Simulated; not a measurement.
# GaLi+ (quartet): PBE, BLYP, r2SCAN, B97M-V, PBE0, B3LYP, wB97M-V, B2PLYP over vertical gaps between states, def2-QZVPP

How well do these functionals follow the top wave-function level for GaLi+ (quartet) over vertical gaps between states?

The runs use an electronic-structure code, Gaussian basis; def2-QZVPP, all electrons in the functionals, frozen cores in the correlation of double hybrids and RPA.

The runs, in order: PBE, BLYP, r2SCAN, B97M-V, PBE0, B3LYP, wB97M-V, B2PLYP, at charge 1, quartet; charge 1, doublet.

4 further runs of the same task are left out: 4 set aside as unsound or not needed.

### 1 What is computed

The geometry is a PBE0/def2-TZVP stationary point (not a proven minimum). No spin-orbit coupling is included. The filled d shell of Ga may be among the frozen orbitals whatever the setting's name suggests; the logs give the count.

2 atoms, charge 1, spin multiplicity 4.

Atoms are counted from 1 here; the program's logs count them from 0.

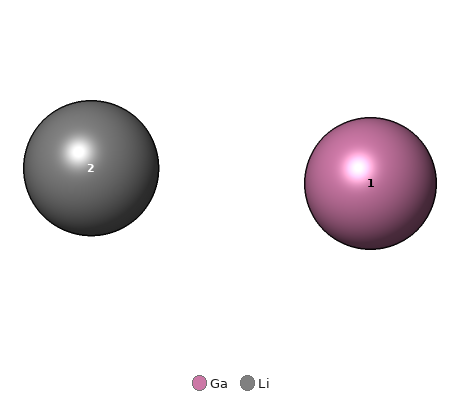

The geometry (gallium pink, lithium grey); atoms are numbered from 1 in the order of the file.

No dispersion term is added; B97M-V, wB97M-V hold VV10 nonlocal correlation. B3LYP takes the VWN-RPA correlation.

The geometry shown and the zero of energy belong to the point charge 1, quartet. The yardstick, RCCSD(T), and other wave-function levels (R restricted, U unrestricted, valence and pair active spaces) come from earlier runs.

### 2 PBE, charge 1, quartet

Contents of in.yaml:

```yaml
crystal:
  periodic: [false, false, false]
  atoms:
    - {symbol: Ga, position_ang: [0.000000, 0.000000, 0.000000]}
    - {symbol: Li, position_ang: [0.000000, 0.000000, 3.071200]}
basis:
  gaussian: {orbitals: "def2-QZVPP.json"}
total_charge: 1
magnetization: {spin_polarized: true, initial_magnetization: 3}
hamiltonian: {xc: {name: PBE}}
output: {orbitals: {seedname: orbitals}}
```

Started as:

```bash
$ dft run in.yaml --threads 1 --pin off --events-out ev --progress --plain --max-ram 2393MiB
```

Standard output:

```text
Functional definition: PBE
  name "PBE"
  cite "Perdew, Burke & Ernzerhof, Phys. Rev. Lett. 77, 3865 (1996) doi:10.1103/PhysRevLett.77.3865"
  parent pbe
  parameter kappa = 0.804
  parameter beta = 0.06672455060314922
  exchange = pbe_x(kappa = kappa, mu = beta*pi^2/3)
  correlation = pbe_c(beta = beta)
676 factors; their error is unknown
mean field evaluation 1: about -52563.2041 eV, gradient 8.6e0 eV
mean field evaluation 2: about -52563.4396 eV, gradient 7.6e0 eV
mean field evaluation 4: about -52563.5812 eV, gradient 5.3e-1 eV
mean field evaluation 8: about -52563.5637 eV, gradient 1.6e-1 eV
mean field evaluation 16: about -52562.4820 eV, gradient 3.2e0 eV
mean field evaluation 32: about -52563.0724 eV, gradient 1.5e0 eV
mean field -52563.56373048 eV, -1931.6753382318 hartree, gradient 1.4e-5 eV, S^2 3.751364; 6 other end points of the search recorded, 0 dependent functions left out
reference -52563.56378270 eV, -1931.6753401509 hartree; 18, 15 occupied and 106, 109 virtual orbitals, 676 factors
Total energy: -52563.56378270 eV, -1931.6753401509 hartree
```

It took 6 s on 1 thread of AMD EPYC 7B13, shared host.

From the report: ⟨S²⟩ of the determinant 3.751 (pure quartet: 3.75).

### 3 PBE, charge 1, doublet

Edit in.yaml of step 2 so:

```diff
@@ -8,3 +8,3 @@
 total_charge: 1
-magnetization: {spin_polarized: true, initial_magnetization: 3}
+magnetization: {spin_polarized: true, initial_magnetization: 1}
 hamiltonian: {xc: {name: PBE}}
```

The command is unchanged.

Standard output:

```text
Functional definition: PBE
  name "PBE"
  cite "Perdew, Burke & Ernzerhof, Phys. Rev. Lett. 77, 3865 (1996) doi:10.1103/PhysRevLett.77.3865"
  parent pbe
  parameter kappa = 0.804
  parameter beta = 0.06672455060314922
  exchange = pbe_x(kappa = kappa, mu = beta*pi^2/3)
  correlation = pbe_c(beta = beta)
676 factors; their error is unknown
mean field evaluation 1: about -52568.1816 eV, gradient 8.5e0 eV
mean field evaluation 2: about -52568.6054 eV, gradient 4.2e0 eV
mean field evaluation 4: about -52568.7791 eV, gradient 3.3e-1 eV
mean field evaluation 8: about -52568.7609 eV, gradient 3.1e-2 eV
mean field evaluation 16: about -52567.6685 eV, gradient 8.6e-2 eV
mean field -52568.76095381 eV, -1931.8663326664 hartree, gradient 6.9e-5 eV, S^2 0.752643; 3 other end points of the search recorded, 0 dependent functions left out
reference -52568.76101280 eV, -1931.8663348344 hartree; 17, 16 occupied and 107, 108 virtual orbitals, 676 factors
Total energy: -52568.76101280 eV, -1931.8663348344 hartree
```

Run time: 3.9 s. Hardware: 1 thread of AMD EPYC 7B13, shared host.

From the report: ⟨S²⟩ of the determinant 0.753 (pure doublet: 0.75).

From charge 1, quartet: -501.5 kJ/mol.

### 4 BLYP, charge 1, quartet

Edit in.yaml of step 3 so:

```diff
@@ -8,4 +8,3 @@
 total_charge: 1
-magnetization: {spin_polarized: true, initial_magnetization: 1}
-hamiltonian: {xc: {name: PBE}}
-output: {orbitals: {seedname: orbitals}}
+magnetization: {spin_polarized: true, initial_magnetization: 3}
+hamiltonian: {xc: {name: BLYP}}
```

Same command.

Standard output:

```text
Functional definition: BLYP
  name "BLYP"
  cite "Becke, Phys. Rev. A 38, 3098 (1988) doi:10.1103/PhysRevA.38.3098"
  cite "Lee, Yang & Parr, Phys. Rev. B 37, 785 (1988) doi:10.1103/PhysRevB.37.785"
  parameter beta = 0.0042
  parameter a = 0.04918
  parameter b = 0.132
  parameter c = 0.2533
  parameter d = 0.349
  exchange = b88_x(beta = beta)
  correlation = lyp_c(a = a, b = b, c = c, d = d)
676 factors; their error is unknown
mean field evaluation 1: about -52573.5281 eV, gradient 9.7e0 eV
mean field evaluation 2: about -52573.7424 eV, gradient 1.0e1 eV
mean field evaluation 4: about -52573.9699 eV, gradient 5.5e-1 eV
mean field evaluation 8: about -52573.9523 eV, gradient 2.8e-2 eV
mean field evaluation 16: about -52573.9234 eV, gradient 2.7e0 eV
mean field evaluation 32: about -52573.8656 eV, gradient 3.0e0 eV
mean field -52573.95230877 eV, -1932.0571114424 hartree, gradient 2.9e-5 eV, S^2 3.750844; 4 other end points of the search recorded, 0 dependent functions left out
reference -52573.95261364 eV, -1932.0571226462 hartree; 18, 15 occupied and 106, 109 virtual orbitals, 676 factors
Total energy: -52573.95261364 eV, -1932.0571226462 hartree
```

Run time: 6 s. Hardware: 1 thread of AMD EPYC 7B13, shared host.

From the report: ⟨S²⟩ of the determinant 3.751 (pure quartet: 3.75).

### 5 BLYP, charge 1, doublet

Edit in.yaml of step 4 so:

```diff
@@ -8,3 +8,3 @@
 total_charge: 1
-magnetization: {spin_polarized: true, initial_magnetization: 3}
+magnetization: {spin_polarized: true, initial_magnetization: 1}
 hamiltonian: {xc: {name: BLYP}}
```

Same command.

Standard output:

```text
Functional definition: BLYP
  name "BLYP"
  cite "Becke, Phys. Rev. A 38, 3098 (1988) doi:10.1103/PhysRevA.38.3098"
  cite "Lee, Yang & Parr, Phys. Rev. B 37, 785 (1988) doi:10.1103/PhysRevB.37.785"
  parameter beta = 0.0042
  parameter a = 0.04918
  parameter b = 0.132
  parameter c = 0.2533
  parameter d = 0.349
  exchange = b88_x(beta = beta)
  correlation = lyp_c(a = a, b = b, c = c, d = d)
676 factors; their error is unknown
mean field evaluation 1: about -52578.8498 eV, gradient 9.4e0 eV
mean field evaluation 2: about -52579.2797 eV, gradient 5.6e0 eV
mean field evaluation 4: about -52579.5407 eV, gradient 5.6e-1 eV
mean field evaluation 8: about -52579.5223 eV, gradient 3.9e-2 eV
mean field evaluation 16: about -52578.3218 eV, gradient 3.5e0 eV
mean field -52579.52228262 eV, -1932.2618042060 hartree, gradient 1.2e-5 eV, S^2 0.751870; 3 other end points of the search recorded, 0 dependent functions left out
reference -52579.52258836 eV, -1932.2618154416 hartree; 17, 16 occupied and 107, 108 virtual orbitals, 676 factors
Total energy: -52579.52258836 eV, -1932.2618154416 hartree
```

Run time: 4.9 s. Hardware: 1 thread of AMD EPYC 7B13, shared host.

From the report: ⟨S²⟩ of the determinant 0.752 (pure doublet: 0.75).

From charge 1, quartet: -537.4 kJ/mol.

### 6 r2SCAN, charge 1, quartet

Edit in.yaml of step 5 so:

```diff
@@ -8,3 +8,3 @@
 total_charge: 1
-magnetization: {spin_polarized: true, initial_magnetization: 1}
-hamiltonian: {xc: {name: BLYP}}
+magnetization: {spin_polarized: true, initial_magnetization: 3}
+hamiltonian: {xc: {name: r2SCAN}}
```

Launched as before.

Standard output (excerpt; [...] marks lines left out):

```text
Functional definition: r2SCAN
  name "r2SCAN"
  cite "Furness, Kaplan, Ning, Perdew & Sun, J. Phys. Chem. Lett. 11, 8208 (2020) doi:10.1021/acs.jpclett.0c02405"
  cite "Furness, Kaplan, Ning, Perdew & Sun, J. Phys. Chem. Lett. 11, 9248 (2020) doi:10.1021/acs.jpclett.0c03077"
  parent r2scan
[...]
676 factors; their error is unknown
[...]
mean field -52571.99404240 eV, -1931.9851464808 hartree, gradient 3.3e-5 eV, S^2 3.752582; 5 other end points of the search recorded, 0 dependent functions left out
reference -52571.99406267 eV, -1931.9851472256 hartree; 18, 15 occupied and 106, 109 virtual orbitals, 676 factors
Total energy: -52571.99406267 eV, -1931.9851472256 hartree
```

Wall time 13 s (1 thread of AMD EPYC 7B13, shared host).

From the report: ⟨S²⟩ of the determinant 3.753 (pure quartet: 3.75).

### 7 r2SCAN, charge 1, doublet

Edit in.yaml of step 6 so:

```diff
@@ -8,3 +8,3 @@
 total_charge: 1
-magnetization: {spin_polarized: true, initial_magnetization: 3}
+magnetization: {spin_polarized: true, initial_magnetization: 1}
 hamiltonian: {xc: {name: r2SCAN}}
```

Same command.

Standard output:

```text
Functional definition: r2SCAN
  name "r2SCAN"
  cite "Furness, Kaplan, Ning, Perdew & Sun, J. Phys. Chem. Lett. 11, 8208 (2020) doi:10.1021/acs.jpclett.0c02405"
  cite "Furness, Kaplan, Ning, Perdew & Sun, J. Phys. Chem. Lett. 11, 9248 (2020) doi:10.1021/acs.jpclett.0c03077"
  parent r2scan
  parameter k0 = 0.174
  parameter k1 = 0.065
  parameter a1 = 4.9479
  exchange = r2scan_x(k0 = k0, k1 = k1, a1 = a1)
  correlation = r2scan_c
676 factors; their error is unknown
mean field evaluation 1: about -52576.2350 eV, gradient 7.0e0 eV
mean field evaluation 2: about -52576.6059 eV, gradient 7.3e0 eV
mean field evaluation 4: about -52576.7324 eV, gradient 2.2e-1 eV
mean field evaluation 8: about -52576.7121 eV, gradient 1.4e-2 eV
mean field evaluation 16: about -52575.7987 eV, gradient 6.6e0 eV
mean field -52576.71209511 eV, -1932.1585317200 hartree, gradient 3.2e-5 eV, S^2 0.758946; 1 other end points of the search recorded, 0 dependent functions left out
reference -52576.71211841 eV, -1932.1585325761 hartree; 17, 16 occupied and 107, 108 virtual orbitals, 676 factors
Total energy: -52576.71211841 eV, -1932.1585325761 hartree
```

Run time: 4.8 s. Hardware: 1 thread of AMD EPYC 7B13, shared host.

From the report: ⟨S²⟩ of the determinant 0.759 (pure doublet: 0.75).

From charge 1, quartet: -455.2 kJ/mol.

### 8 B97M-V, charge 1, quartet

Edit in.yaml of step 7 so:

```diff
@@ -8,3 +8,3 @@
 total_charge: 1
-magnetization: {spin_polarized: true, initial_magnetization: 1}
-hamiltonian: {xc: {name: r2SCAN}}
+magnetization: {spin_polarized: true, initial_magnetization: 3}
+hamiltonian: {xc: {name: B97M-V}}
```

The command is unchanged.

Standard output (excerpt; [...] marks lines left out):

```text
Functional definition: B97M-V
  name "B97M-V"
  cite "Mardirossian & Head-Gordon, J. Chem. Phys. 142, 074111 (2015) doi:10.1063/1.4907719"
  cite "Becke, J. Chem. Phys. 107, 8554 (1997) doi:10.1063/1.475007"
  cite "Vydrov & Van Voorhis, J. Chem. Phys. 133, 244103 (2010) doi:10.1063/1.3521275"
  # Of w^i u^j: cxij and so on, Table III.
[...]
  gx(w, u) = cx00 + cx01*u + cx02*u^2 + (cx10 + cx11*u)*w
  gss(w, u) = css00 + css02*u^2 + css10*w + (css32*w^3 + css42*w^4)*u^2
  gos(w, u) = cos00 + cos01*u + cos03*u^3 + cos10*w + cos32*w^3*u^2
[...]
      + integral(e_c_pw_mod_opposite_spin*gos(b97_w_opposite, b97_u_opposite)) + vv10(b, c)
676 factors; their error is unknown
[...]
mean field -52562.35915193 eV, -1931.6310707867 hartree, gradient 7.9e-5 eV, S^2 3.751896; 7 other end points of the search recorded, 0 dependent functions left out
reference -52562.35922213 eV, -1931.6310733667 hartree; 18, 15 occupied and 106, 109 virtual orbitals, 676 factors
Total energy: -52562.35922213 eV, -1931.6310733667 hartree
```

It took 22 s on 1 thread of AMD EPYC 7B13, shared host; peak memory 0.31 GiB.

From the report: ⟨S²⟩ of the determinant 3.752 (pure quartet: 3.75).

### 9 B97M-V, charge 1, doublet

Edit in.yaml of step 8 so:

```diff
@@ -8,3 +8,3 @@
 total_charge: 1
-magnetization: {spin_polarized: true, initial_magnetization: 3}
+magnetization: {spin_polarized: true, initial_magnetization: 1}
 hamiltonian: {xc: {name: B97M-V}}
```

The command is unchanged.

Standard output (excerpt; [...] marks lines left out):

```text
Functional definition: B97M-V
  name "B97M-V"
  cite "Mardirossian & Head-Gordon, J. Chem. Phys. 142, 074111 (2015) doi:10.1063/1.4907719"
  cite "Becke, J. Chem. Phys. 107, 8554 (1997) doi:10.1063/1.475007"
  cite "Vydrov & Van Voorhis, J. Chem. Phys. 133, 244103 (2010) doi:10.1063/1.3521275"
  # Of w^i u^j: cxij and so on, Table III.
[...]
  gx(w, u) = cx00 + cx01*u + cx02*u^2 + (cx10 + cx11*u)*w
  gss(w, u) = css00 + css02*u^2 + css10*w + (css32*w^3 + css42*w^4)*u^2
  gos(w, u) = cos00 + cos01*u + cos03*u^3 + cos10*w + cos32*w^3*u^2
[...]
      + integral(e_c_pw_mod_opposite_spin*gos(b97_w_opposite, b97_u_opposite)) + vv10(b, c)
676 factors; their error is unknown
[...]
mean field -52567.70392471 eV, -1931.8274875635 hartree, gradient 2.3e-5 eV, S^2 0.751744; 5 other end points of the search recorded, 0 dependent functions left out
reference -52567.70400233 eV, -1931.8274904163 hartree; 17, 16 occupied and 107, 108 virtual orbitals, 676 factors
Total energy: -52567.70400233 eV, -1931.8274904163 hartree
```

It took 16 s on 1 thread of AMD EPYC 7B13, shared host; peak memory 0.31 GiB.

From the report: ⟨S²⟩ of the determinant 0.752 (pure doublet: 0.75).

From charge 1, quartet: -515.7 kJ/mol.

(Part 1 of 2 ends here.)
